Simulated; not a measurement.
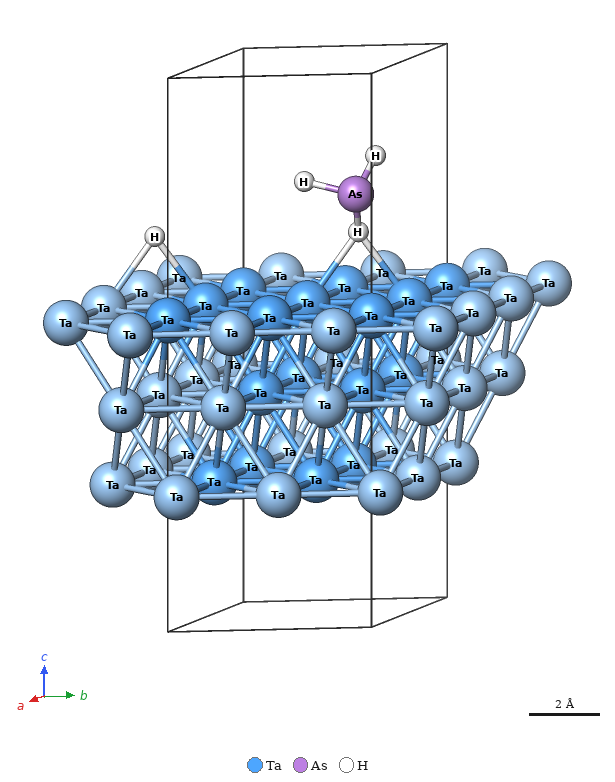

**Figure 1.** The input geometry (ball-and-stick view of the cell of the calculation, with the vacuum cut short, seen slightly off an axis; neighbours outside the cell are drawn fainter). An atom can appear more than once, as a periodic image.

**Ta$_{12}$AsH$_{3}$: geometry relaxation (part 1 of 3)**

Ta$_{12}$AsH$_{3}$ (slab, 16 atoms in the cell), computed with DFT PBE+D3(BJ), scalar-relativistic, plane waves, PAW, no spin polarisation.

The structure derives from an entry of the Crystallography Open Database. The input holds or restrains some coordinates. Forces given for the steps count only the free coordinates. It belongs to a series of runs on one base structure; here: 1 AsH3 a cell, inverted, over a bridge Ta-Ta site.

**Input**
```yaml
crystal:
  lattice:
    - [5.9136804088, 0.0, 0.0]
    - [-2.9568402044, 5.1213974639, 0.0]
    - [0.0, 0.0, 25.0192998345]
  atoms:
    - { symbol: Ta, position: [0.3333333333, 0.1666666667, 0.3197531527] }
    - { symbol: Ta, position: [0.3333333333, 0.6666666667, 0.3197531527] }
    - { symbol: Ta, position: [0.8333333333, 0.1666666667, 0.3197531527] }
    - { symbol: Ta, position: [0.8333333333, 0.6666666667, 0.3197531527] }
    - { symbol: Ta, position: [0.6666666667, 0.3333333333, 0.4171764417] }
    - { symbol: Ta, position: [0.6666666667, 0.8333333333, 0.4171764417] }
    - { symbol: Ta, position: [0.1666666667, 0.3333333333, 0.4171764417] }
    - { symbol: Ta, position: [0.1666666667, 0.8333333333, 0.4171764417] }
    - { symbol: Ta, position: [0.0, 0.5, 0.514591954] }
    - { symbol: Ta, position: [0.0, 0.0, 0.514591954] }
    - { symbol: Ta, position: [0.5, 0.5, 0.514591954] }
    - { symbol: Ta, position: [0.5, 0.0, 0.514591954] }
    - { symbol: As, position: [0.6798535094, 0.8037648567, 0.6459105769] }
    - { symbol: H, position: [0.4821523646, 0.827634212, 0.6836934088] }
    - { symbol: H, position: [0.5, 0.75, 0.596129008] }
    - { symbol: H, position: [0.556196793, 0.5055294826, 0.657909314] }
basis:
  ecutwfc: 420
kpoints:
  mp_grid: { grid: [4, 4, 1] }
hamiltonian:
  xc: pbe
  dispersion: d3bj
scf:
  occupations: { method: gaussian, width: 0.1 }
output:
  forces: true
  eigenvalues: true
  write_density: true
  write_potential: true
  elf: true
  volumetric_format: npy
relax:
  adjacent_minimum: "off"
  f_tol: 0.04
  max_steps: 100
  constraints: [{ sites: [0, 1, 2, 3] }]
efield:
  axis: 3
  dipole_correction: true
  ramp_width: 0.04
```

Run on 4 threads of Arm Neoverse V1, 24 GiB of memory available, shared host.

Command:
```bash
dft run input.yaml --threads 4 --pin off --max-ram 10240MiB --backend cpu --events-out ev --progress --plain --runs-dir out
```

**The program's output**
```
Engine: dft, aarch64-unknown-linux-gnu
Pseudopotentials: kind: paw
Pseudopotential: Ta, paw, valence charge 13, recommended cutoff 420 eV (normal), Ta.paw
Pseudopotential: As, paw, valence charge 15, recommended cutoff 420 eV (normal), As.paw
Pseudopotential: H, paw, valence charge 1, recommended cutoff 420 eV (normal), H.paw
Functional definition: PBE
  parameter kappa = 0.804
  parameter beta = 0.06672455060314922
  exchange = pbe_x(kappa = kappa, mu = beta*pi^2/3)
  correlation = pbe_c(beta = beta)
Crystal: 16 atoms, lattice volume = 757.742 Å³
Basis set: ecut = 420 eV, 14711 PW (Γ), exchange–correlation on 80×80×360 points (8 copies of the dense FFT grid, shifted against one another)
Bands: 105, of which v1, the nominal top of the filled ones, is band 87 counted from 1 (86 counted from 0)
Symmetry: 1 space group operations
Space group: P1 (ITA 1), of the structure as read, at distance tolerance 9.1e-5 Å
k-points: 10 of 16 (time reversal used)
Non-local potential: Ta, projectors of the file, l = 0: 3, l = 1: 2, l = 2: 2, l = 3: 1
Non-local potential: As, projectors of the file, l = 0: 2, l = 1: 2, l = 2: 3, l = 3: 1
Non-local potential: H, projectors of the file, l = 0: 2, l = 1: 1
PAW form: soft (Blöchl's): semilocal exchange-correlation on the pseudo side does not see the compensation charge
PAW one-centre angular grid: Ta, 590 points (default); XC on 64 Gauss nodes
PAW one-centre angular grid: As, 590 points (default); XC on 64 Gauss nodes
PAW one-centre angular grid: H, 110 points (default); XC on 64 Gauss nodes
Initial density: superposition of atomic densities (neutral atoms: chi_scale 0, normalization atom), corrected by the library's trained network
Initial wavefunctions: pseudopotential atomic-orbital guess
Functional: x = pbe(κ = 0.804, μ = 0.2195149727645171), c = pbe(β = 0.06672455060314922)
SCF iter   1: F=—  HF=-124084.601209 eV  |F-HF|=—  |Δ(HF+E_count)|=         —  Δρ=4.38e-3  dr2=2.79e0  ethr=1.77e-3  p=0.043 e·Å  D=1.02e-2 V/Å  ΔV_dip=-0.26 eV  dr2_dipole=1.16e0  V_vac-E_F(+/−)=4.47/4.72 eV  ⟨swp⟩=9.1  Hψ=4557  notcnv=0
efield: sawtooth ramp at fractional position 0.9817 (placed from the atoms, in the widest stretch of the axis that holds none; the zero of the levels goes with the place), width 0.0400; the density the first Hamiltonian is built on has a dipole p = 0.043 e·Å; the dipole correction subtracts the counter field D = 1.02e-2 V/Å, which shifts the + side's vacuum level by -0.26 eV against the − side's; the planar-averaged density in the ramp window peaks in size at 2.4e-5 e/Å³
preconditioner: auto → LDOS  [metal: Δε(μ)=0.054 eV  Ē_g=3.822 eV  σ=0.100 eV  W_gap=0.30  n_scr=100 (ndim 8)  ℏωp=11.1 eV  f_vac=0.566  D(μ)=10.96/eV (n_scr^D=66)  β→1.0]
SCF iter   2: F=—  HF=-124084.561610 eV  |F-HF|=—  |Δ(HF+E_count)|=   3.96e-2  Δρ=3.16e-3  dr2=1.71e0  ethr=1.60e-3  p=0.125 e·Å  D=2.99e-2 V/Å  ΔV_dip=-0.75 eV  dr2_dipole=5.16e-1  V_vac-E_F(+/−)=3.95/4.70 eV  ⟨swp⟩=1.2  Hψ=1212  notcnv=0  defer=17
SCF iter   3: F=—  HF=-124084.530760 eV  |F-HF|=—  |Δ(HF+E_count)|=   3.08e-2  Δρ=6.31e-4  dr2=3.26e-2  ethr=9.84e-4  p=0.118 e·Å  D=2.81e-2 V/Å  ΔV_dip=-0.70 eV  dr2_dipole=1.00e-2  V_vac-E_F(+/−)=4.01/4.72 eV  ⟨swp⟩=1.5  Hψ=1010  notcnv=0  defer=43
SCF iter   4: F=—  HF=-124084.526249 eV  |F-HF|=—  |Δ(HF+E_count)|=   4.51e-3  Δρ=2.97e-4  dr2=4.70e-3  ethr=1.87e-5  p=0.123 e·Å  D=2.95e-2 V/Å  ΔV_dip=-0.74 eV  dr2_dipole=1.84e-4  V_vac-E_F(+/−)=3.96/4.69 eV  ⟨swp⟩=2.0  Hψ=1395  notcnv=0  defer=37
SCF iter   5: F=—  HF=-124084.525872 eV  |F-HF|=—  |Δ(HF+E_count)|=   3.77e-4  Δρ=9.09e-5  dr2=2.72e-4  ethr=2.70e-6  p=0.125 e·Å  D=2.98e-2 V/Å  ΔV_dip=-0.74 eV  dr2_dipole=7.41e-5  V_vac-E_F(+/−)=3.94/4.69 eV  ⟨swp⟩=2.0  Hψ=1334  notcnv=0  defer=37
SCF iter   6: F=-124084.525870 eV  HF=-124084.525876 eV  |F-HF|=5.63e-6  |Δ(HF+E_count)|=   4.07e-6  Δρ=3.58e-5  dr2=2.23e-5  ethr=2.30e-8  p=0.124 e·Å  D=2.96e-2 V/Å  ΔV_dip=-0.74 eV  dr2_dipole=1.70e-7  V_vac-E_F(+/−)=3.94/4.68 eV  ⟨swp⟩=24.2  Hψ=11770  notcnv=0
SCF 1 converged in 6 iterations: F = -124084.525870 eV  dr2 = 2.23e-5
  greatest PAW one-centre occupation: 0.999 electrons in one spin orbital (limit 2), on the Ta atom at site 0 (counted from 0), in its partial waves of l = 0
relax step   1: F+E_penalty+E_count = -124084.52587049 eV  Δ(F+E_penalty+E_count) = +0.000e0 eV  max|allowed force component| = 6.146e-1 eV/Å  Δτ_max = 0.0000 Å  (6 SCF iters, dr2 threshold 4.00e-5 eV, accepted)
Initial density: handed on by an earlier stage of this run
Initial wavefunctions: those handed on with the density
iter 1 solved again at ethr=1.82e-4 eV; its pass at ethr=3.10e-3 eV (dr2=3.17e-1 eV) is discarded
SCF iter   1: F=—  HF=-124084.661591 eV  |F-HF|=—  |Δ(HF+E_count)|=         —  Δρ=6.66e-3  dr2=3.26e-1  ethr=1.82e-4  p=0.124 e·Å  D=2.96e-2 V/Å  ΔV_dip=-0.74 eV  dr2_dipole=6.54e-4  V_vac-E_F(+/−)=3.93/4.67 eV  ⟨swp⟩=2.1  Hψ=3579  notcnv=0  defer=63
efield: sawtooth ramp at fractional position 0.9817 (handed on by an earlier solve), width 0.0400; the density the first Hamiltonian is built on has a dipole p = 0.124 e·Å; the dipole correction subtracts the counter field D = 2.96e-2 V/Å, which shifts the + side's vacuum level by -0.74 eV against the − side's; the planar-averaged density in the ramp window peaks in size at 7.9e-6 e/Å³
preconditioner: auto → LDOS  [metal: Δε(μ)=0.042 eV  Ē_g=3.872 eV  σ=0.100 eV  W_gap=0.23  n_scr=100 (ndim 8)  ℏωp=11.1 eV  f_vac=0.570  D(μ)=13.21/eV (n_scr^D=80)  β→1.0]
SCF iter   2: F=—  HF=-124084.628439 eV  |F-HF|=—  |Δ(HF+E_count)|=   3.32e-2  Δρ=1.65e-3  dr2=1.30e-1  ethr=1.82e-4  p=0.154 e·Å  D=3.67e-2 V/Å  ΔV_dip=-0.92 eV  dr2_dipole=2.95e-2  V_vac-E_F(+/−)=3.76/4.68 eV  ⟨swp⟩=2.0  Hψ=1426  notcnv=0  defer=63
SCF iter   3: F=—  HF=-124084.619361 eV  |F-HF|=—  |Δ(HF+E_count)|=   9.08e-3  Δρ=6.64e-4  dr2=2.03e-2  ethr=7.46e-5  p=0.146 e·Å  D=3.49e-2 V/Å  ΔV_dip=-0.87 eV  dr2_dipole=4.48e-4  V_vac-E_F(+/−)=3.80/4.67 eV  ⟨swp⟩=2.0  Hψ=1328  notcnv=0  defer=63
SCF iter   4: F=—  HF=-124084.617709 eV  |F-HF|=—  |Δ(HF+E_count)|=   1.65e-3  Δρ=2.23e-4  dr2=1.21e-3  ethr=1.17e-5  p=0.150 e·Å  D=3.59e-2 V/Å  ΔV_dip=-0.90 eV  dr2_dipole=2.24e-6  V_vac-E_F(+/−)=3.78/4.68 eV  ⟨swp⟩=2.0  Hψ=1359  notcnv=0  defer=66
SCF iter   5: F=—  HF=-124084.617570 eV  |F-HF|=—  |Δ(HF+E_count)|=   1.39e-4  Δρ=1.14e-4  dr2=5.60e-4  ethr=6.97e-7  p=0.153 e·Å  D=3.64e-2 V/Å  ΔV_dip=-0.91 eV  dr2_dipole=1.29e-5  V_vac-E_F(+/−)=3.76/4.68 eV  ⟨swp⟩=3.0  Hψ=1778  notcnv=0  defer=66
SCF iter   6: F=—  HF=-124084.617540 eV  |F-HF|=—  |Δ(HF+E_count)|=   2.97e-5  Δρ=4.89e-5  dr2=1.11e-4  ethr=3.22e-7  p=0.153 e·Å  D=3.66e-2 V/Å  ΔV_dip=-0.92 eV  dr2_dipole=4.92e-6  V_vac-E_F(+/−)=3.76/4.68 eV  ⟨swp⟩=2.0  Hψ=1262  notcnv=0  defer=66
SCF iter   7: F=-124084.617525 eV  HF=-124084.617533 eV  |F-HF|=7.66e-6  |Δ(HF+E_count)|=   7.12e-6  Δρ=1.46e-5  dr2=9.23e-6  ethr=1.36e-8  p=0.154 e·Å  D=3.67e-2 V/Å  ΔV_dip=-0.92 eV  dr2_dipole=7.79e-7  V_vac-E_F(+/−)=3.76/4.68 eV  ⟨swp⟩=25.1  Hψ=11592  notcnv=0
SCF 2 converged in 7 iterations: F = -124084.617525 eV  dr2 = 9.23e-6
relax step   2: F+E_penalty+E_count = -124084.61752520 eV  Δ(F+E_penalty+E_count) = -9.165e-2 eV  max|allowed force component| = 5.706e-1 eV/Å  Δτ_max = 0.1947 Å  (7 SCF iters, dr2 threshold 2.36e-5 eV, accepted)
[... from here on the SCF iterations and repeated set-up lines of each step are left out, up to the last step ...]
SCF 3 converged in 7 iterations: F = -124084.744317 eV  dr2 = 1.08e-5
relax step   3: F+E_penalty+E_count = -124084.74431671 eV  Δ(F+E_penalty+E_count) = -1.268e-1 eV  max|allowed force component| = 7.908e-1 eV/Å  Δτ_max = 0.1952 Å  (7 SCF iters, dr2 threshold 2.03e-5 eV, accepted)
SCF 4 converged in 6 iterations: F = -124084.961318 eV  dr2 = 2.89e-5
relax step   4: F+E_penalty+E_count = -124084.96131757 eV  Δ(F+E_penalty+E_count) = -2.170e-1 eV  max|allowed force component| = 1.175e0 eV/Å  Δτ_max = 0.1950 Å  (6 SCF iters, dr2 threshold 1.00e-4 eV, accepted)
SCF 5 converged in 6 iterations: F = -124085.390113 eV  dr2 = 1.92e-5
relax step   5: F+E_penalty+E_count = -124085.39011287 eV  Δ(F+E_penalty+E_count) = -4.288e-1 eV  max|allowed force component| = 1.170e0 eV/Å  Δτ_max = 0.1958 Å  (6 SCF iters, dr2 threshold 1.00e-4 eV, accepted)
SCF 6 converged in 5 iterations: F = -124085.840012 eV  dr2 = 2.51e-5
relax step   6: F+E_penalty+E_count = -124085.84001199 eV  Δ(F+E_penalty+E_count) = -4.499e-1 eV  max|allowed force component| = 1.137e0 eV/Å  Δτ_max = 0.1947 Å  (5 SCF iters, dr2 threshold 1.00e-4 eV, accepted)
SCF 7 converged in 5 iterations: F = -124086.245886 eV  dr2 = 1.48e-5
relax step   7: F+E_penalty+E_count = -124086.24588570 eV  Δ(F+E_penalty+E_count) = -4.059e-1 eV  max|allowed force component| = 9.417e-1 eV/Å  Δτ_max = 0.1950 Å  (5 SCF iters, dr2 threshold 1.00e-4 eV, accepted)
SCF 8 converged in 5 iterations: F = -124086.578705 eV  dr2 = 1.98e-5
relax step   8: F+E_penalty+E_count = -124086.57870540 eV  Δ(F+E_penalty+E_count) = -3.328e-1 eV  max|allowed force component| = 7.463e-1 eV/Å  Δτ_max = 0.1931 Å  (5 SCF iters, dr2 threshold 1.00e-4 eV, accepted)
SCF 9 converged in 5 iterations: F = -124086.841879 eV  dr2 = 1.22e-5
relax step   9: F+E_penalty+E_count = -124086.84187883 eV  Δ(F+E_penalty+E_count) = -2.632e-1 eV  max|allowed force component| = 4.225e-1 eV/Å  Δτ_max = 0.1950 Å  (5 SCF iters, dr2 threshold 1.00e-4 eV, accepted)
SCF 10 converged in 5 iterations: F = -124087.035254 eV  dr2 = 2.48e-5
relax step  10: F+E_penalty+E_count = -124087.03525354 eV  Δ(F+E_penalty+E_count) = -1.934e-1 eV  max|allowed force component| = 3.665e-1 eV/Å  Δτ_max = 0.1988 Å  (5 SCF iters, dr2 threshold 5.72e-5 eV, accepted)
SCF 11 converged in 5 iterations: F = -124087.192327 eV  dr2 = 2.11e-5
relax step  11: F+E_penalty+E_count = -124087.19232694 eV  Δ(F+E_penalty+E_count) = -1.571e-1 eV  max|allowed force component| = 1.988e-1 eV/Å  Δτ_max = 0.1952 Å  (5 SCF iters, dr2 threshold 4.30e-5 eV, accepted)
SCF 12 converged in 6 iterations: F = -124087.309683 eV  dr2 = 3.13e-6
relax step  12: F+E_penalty+E_count = -124087.30968264 eV  Δ(F+E_penalty+E_count) = -1.174e-1 eV  max|allowed force component| = 4.307e-1 eV/Å  Δτ_max = 0.1952 Å  (6 SCF iters, dr2 threshold 1.16e-5 eV, accepted)
SCF 13 converged in 5 iterations: F = -124087.446097 eV  dr2 = 3.51e-5
relax step  13: F+E_penalty+E_count = -124087.44609739 eV  Δ(F+E_penalty+E_count) = -1.364e-1 eV  max|allowed force component| = 3.328e-1 eV/Å  Δτ_max = 0.1980 Å  (5 SCF iters, dr2 threshold 5.46e-5 eV, accepted)
SCF 14 converged in 6 iterations: F = -124087.725656 eV  dr2 = 3.12e-6
relax step  14: F+E_penalty+E_count = -124087.72565563 eV  Δ(F+E_penalty+E_count) = -2.796e-1 eV  max|allowed force component| = 3.993e-1 eV/Å  Δτ_max = 0.1953 Å  (6 SCF iters, dr2 threshold 6.61e-5 eV, accepted)
SCF 15 converged in 6 iterations: F = -124088.059256 eV  dr2 = 4.12e-6
relax step  15: F+E_penalty+E_count = -124088.05925625 eV  Δ(F+E_penalty+E_count) = -3.336e-1 eV  max|allowed force component| = 4.753e-1 eV/Å  Δτ_max = 0.1962 Å  (6 SCF iters, dr2 threshold 9.52e-5 eV, accepted)
SCF 16 converged in 5 iterations: F = -124088.363490 eV  dr2 = 6.36e-5
relax step  16: F+E_penalty+E_count = -124088.36349019 eV  Δ(F+E_penalty+E_count) = -3.042e-1 eV  max|allowed force component| = 3.529e-1 eV/Å  Δτ_max = 0.1932 Å  (5 SCF iters, dr2 threshold 1.00e-4 eV, accepted)
SCF 17 converged in 5 iterations: F = -124088.614146 eV  dr2 = 4.91e-5
relax step  17: F+E_penalty+E_count = -124088.61414598 eV  Δ(F+E_penalty+E_count) = -2.507e-1 eV  max|allowed force component| = 3.705e-1 eV/Å  Δτ_max = 0.2000 Å  (5 SCF iters, dr2 threshold 6.86e-5 eV, accepted)
SCF 18 converged in 5 iterations: F = -124088.821322 eV  dr2 = 3.16e-5
relax step  18: F+E_penalty+E_count = -124088.82132207 eV  Δ(F+E_penalty+E_count) = -2.072e-1 eV  max|allowed force component| = 1.871e-1 eV/Å  Δτ_max = 0.1947 Å  (5 SCF iters, dr2 threshold 7.57e-5 eV, accepted)
SCF 19 converged in 6 iterations: F = -124088.923207 eV  dr2 = 2.11e-6
relax step  19: F+E_penalty+E_count = -124088.92320727 eV  Δ(F+E_penalty+E_count) = -1.019e-1 eV  max|allowed force component| = 1.454e-1 eV/Å  Δτ_max = 0.2000 Å  (6 SCF iters, dr2 threshold 8.93e-6 eV, accepted)
SCF 20 converged in 6 iterations: F = -124088.960589 eV  dr2 = 3.57e-6
relax step  20: F+E_penalty+E_count = -124088.96058934 eV  Δ(F+E_penalty+E_count) = -3.738e-2 eV  max|allowed force component| = 8.109e-2 eV/Å  Δτ_max = 0.2000 Å  (6 SCF iters, dr2 threshold 5.39e-6 eV, accepted)
SCF 21 converged in 6 iterations: F = -124088.963253 eV  dr2 = 2.67e-7
relax step  21: F+E_penalty+E_count = -124088.96325347 eV  Δ(F+E_penalty+E_count) = -2.664e-3 eV  max|allowed force component| = 6.803e-2 eV/Å  Δτ_max = 0.0803 Å  (6 SCF iters, dr2 threshold 2.05e-6 eV, accepted)
SCF iter   1: F=—  HF=-124088.968585 eV  |F-HF|=—  |Δ(HF+E_count)|=         —  Δρ=1.33e-3  dr2=2.78e-2  ethr=4.39e-5  p=0.001 e·Å  D=2.39e-4 V/Å  ΔV_dip=-0.01 eV  dr2_dipole=5.90e-3  V_vac-E_F(+/−)=4.71/4.71 eV  ⟨swp⟩=3.0  Hψ=1882  notcnv=0  defer=72
efield: sawtooth ramp at fractional position 0.9817 (handed on by an earlier solve), width 0.0400; the density the first Hamiltonian is built on has a dipole p = 0.001 e·Å; the dipole correction subtracts the counter field D = 2.39e-4 V/Å, which shifts the + side's vacuum level by -0.01 eV against the − side's; the planar-averaged density in the ramp window peaks in size at 6.8e-6 e/Å³
preconditioner: auto → LDOS  [metal: Δε(μ)=0.024 eV  Ē_g=4.208 eV  σ=0.100 eV  W_gap=0.13  n_scr=100 (ndim 8)  ℏωp=11.1 eV  f_vac=0.597  D(μ)=11.39/eV (n_scr^D=66)  β→1.0]
SCF iter   2: F=—  HF=-124088.965964 eV  |F-HF|=—  |Δ(HF+E_count)|=   2.62e-3  Δρ=3.82e-4  dr2=3.61e-3  ethr=1.60e-5  p=0.006 e·Å  D=1.51e-3 V/Å  ΔV_dip=-0.04 eV  dr2_dipole=3.90e-4  V_vac-E_F(+/−)=4.68/4.72 eV  ⟨swp⟩=2.0  Hψ=1552  notcnv=0  defer=72
SCF iter   3: F=—  HF=-124088.965799 eV  |F-HF|=—  |Δ(HF+E_count)|=   1.65e-4  Δρ=1.35e-4  dr2=4.38e-4  ethr=2.08e-6  p=0.007 e·Å  D=1.61e-3 V/Å  ΔV_dip=-0.04 eV  dr2_dipole=8.11e-7  V_vac-E_F(+/−)=4.68/4.72 eV  ⟨swp⟩=2.3  Hψ=1638  notcnv=0  defer=72
SCF iter   4: F=—  HF=-124088.965736 eV  |F-HF|=—  |Δ(HF+E_count)|=   6.26e-5  Δρ=2.95e-5  dr2=1.19e-5  ethr=2.52e-7  p=0.006 e·Å  D=1.47e-3 V/Å  ΔV_dip=-0.04 eV  dr2_dipole=1.34e-6  V_vac-E_F(+/−)=4.68/4.72 eV  ⟨swp⟩=3.4  Hψ=1806  notcnv=0  defer=72
SCF iter   5: F=—  HF=-124088.965883 eV  |F-HF|=—  |Δ(HF+E_count)|=   1.46e-4  Δρ=1.10e-5  dr2=1.75e-6  ethr=6.83e-9  p=0.006 e·Å  D=1.53e-3 V/Å  ΔV_dip=-0.04 eV  dr2_dipole=1.58e-7  V_vac-E_F(+/−)=4.68/4.72 eV  ⟨swp⟩=2.5  Hψ=1823  notcnv=0  defer=72
SCF iter   6: F=—  HF=-124088.965883 eV  |F-HF|=—  |Δ(HF+E_count)|=   5.98e-7  Δρ=3.32e-6  dr2=2.17e-7  ethr=1.01e-9  p=0.006 e·Å  D=1.52e-3 V/Å  ΔV_dip=-0.04 eV  dr2_dipole=2.77e-9  V_vac-E_F(+/−)=4.68/4.72 eV  ⟨swp⟩=2.2  Hψ=1719  notcnv=0  defer=72
SCF iter   7: F=-124088.965883 eV  HF=-124088.965883 eV  |F-HF|=2.65e-8  |Δ(HF+E_count)|=   1.40e-7  Δρ=9.87e-7  dr2=1.55e-8  ethr=5.75e-11  p=0.006 e·Å  D=1.52e-3 V/Å  ΔV_dip=-0.04 eV  dr2_dipole=6.22e-11  V_vac-E_F(+/−)=4.68/4.72 eV  ⟨swp⟩=21.3  Hψ=9124  notcnv=0
SCF 22 converged in 7 iterations: F = -124088.965883 eV  dr2 = 1.55e-8
relax step  22: F+E_penalty+E_count = -124088.96588349 eV  Δ(F+E_penalty+E_count) = -2.630e-3 eV  max|allowed force component| = 3.951e-2 eV/Å  Δτ_max = 0.0516 Å  (7 SCF iters, accepted)
```

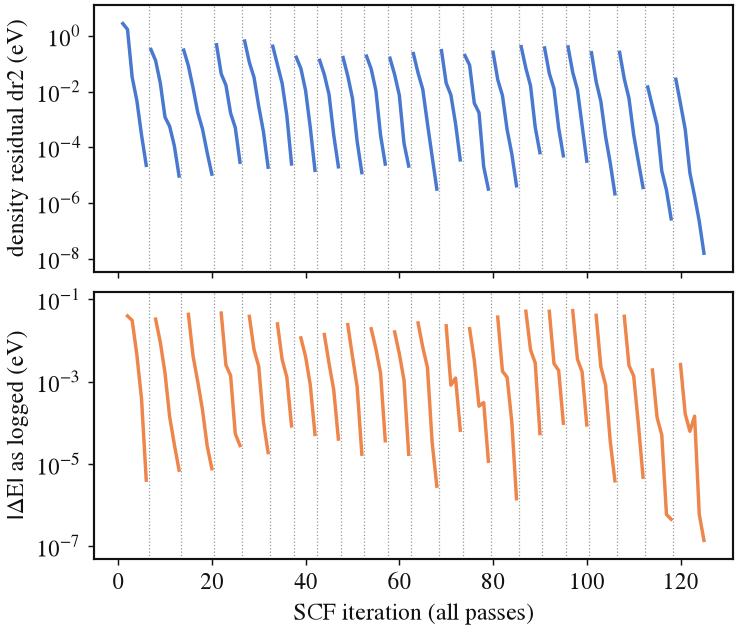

**Figure 2.** Convergence of the self-consistent field: density residual dr2 and size of the energy change against the SCF iteration. The dotted lines part the SCF passes of the relaxation: geometry steps, rejected trials and re-solves on a re-selected basis. The 22 passes take 5 to 7 iterations each, 125 in all.

Cost: the PBE+D3(BJ) relaxation behind this (16 atoms in its input) took 11 min of wall time on 4 threads of Arm Neoverse V1. The machine was shared, and the program was a development build.
